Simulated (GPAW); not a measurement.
# The Br K edge of CsBr: what the core hole does

CsBr, cubic, space group Pm3̄m (No. 221), a = 4.286 Å. The nearest neighbours of the Br atom in question are eight Cs at 3.71 Å and six Br at 4.29 Å. The Br K edge was computed with LDA in GPAW, from dipole transitions into the empty bands. The lines are broadened by a Gaussian of 2.52 eV full width that widens to 3.5 eV at 25 eV.

Both curves are for the same site and scaled to the same mean over the first 20 eV, so a change of the whole doesn't show. Each counts energy from its own lowest empty level, which the hole pulls down as well. On this axis features above it can thus move up, and out of the first few eV.

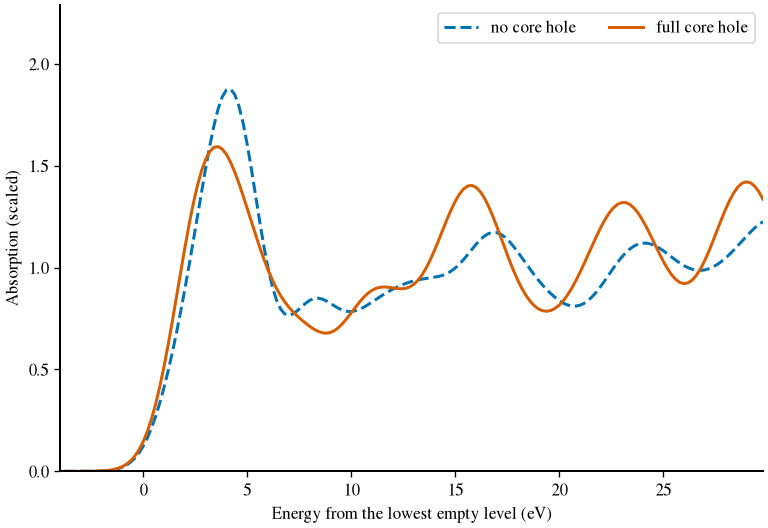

Point by point the curves differ by up to 20 % of the greatest height. A strong maximum moves from 4.1 to 3.5 eV and shrinks to 85 % of its height. Only 7.4 Å part a hole from its images, so a larger cell could change the shape somewhat.

Run times and hardware (GPAW, LDA, CsBr, cutoff 430 eV), all on 4 MPI ranks of Arm Neoverse V2, shared host:

| run | atoms | k-mesh | spectrum's k-mesh | empty bands | core hole | wall time |
| --- | --- | --- | --- | --- | --- | --- |
| SCF | 2 | 6×6×6 | – | – | – | 3.3 s |
| core-level spectrum | 2 | 6×6×6 | 5×5×5 | 50 | – | 7 s |
| core-level spectrum | 8 | 3×3×3 | 3×3×3 | 190 | FCH | 75 s |
